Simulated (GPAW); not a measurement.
# Momentum dependence of losses in BaF₂

Frankdicksonite (BaF₂), cubic, space group Fm3̄m (No. 225), a = 6.200 Å. GPAW computed the loss function with PBE in the random-phase approximation, with local fields, on 8 × 8 × 8 k-points and with Lorentzian lines of 0.30 eV full width. Each curve belongs to one momentum that the fast electron hands over, and is widened by a Gaussian of 0.8 eV, much as a spectrometer would do.

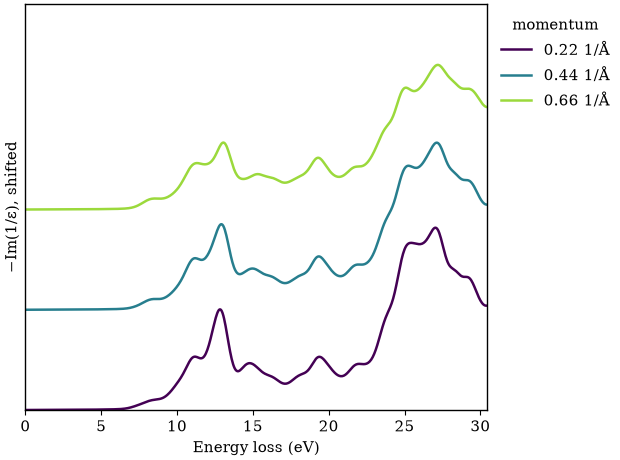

| momentum (1/Å) | highest point (eV) | its height |
| --- | --- | --- |
| 0.22 | 27.1 | 1.41 |
| 0.44 | 27.1 | 1.29 |
| 0.66 | 27.2 | 1.12 |

The highest point hardly moves, staying within 0.2 eV, while its height goes from 1.41 to 1.12. The momentum points along a body diagonal of the cube.

Small ripples in the curves can come from the mesh. PBE's too small a gap and the missing excitons shift and reshape the losses near the onset.

Measured cost of this study's runs, whether or not they are used above (GPAW, PBE, BaF2, 3 atoms, cutoff 500 eV), all on 1 thread of Arm Neoverse V2, shared host:

| run | k-mesh | local-field cutoff | wall time |
| --- | --- | --- | --- |
| SCF | 6×6×6 | – | 6.2 s |
| states at fixed density | 8×8×8 | – | 43 s |
| loss spectrum | 8×8×8 | 50 eV | 29 s |

Each time is that of one step. Some steps read the files of earlier runs, which need not all be listed here.
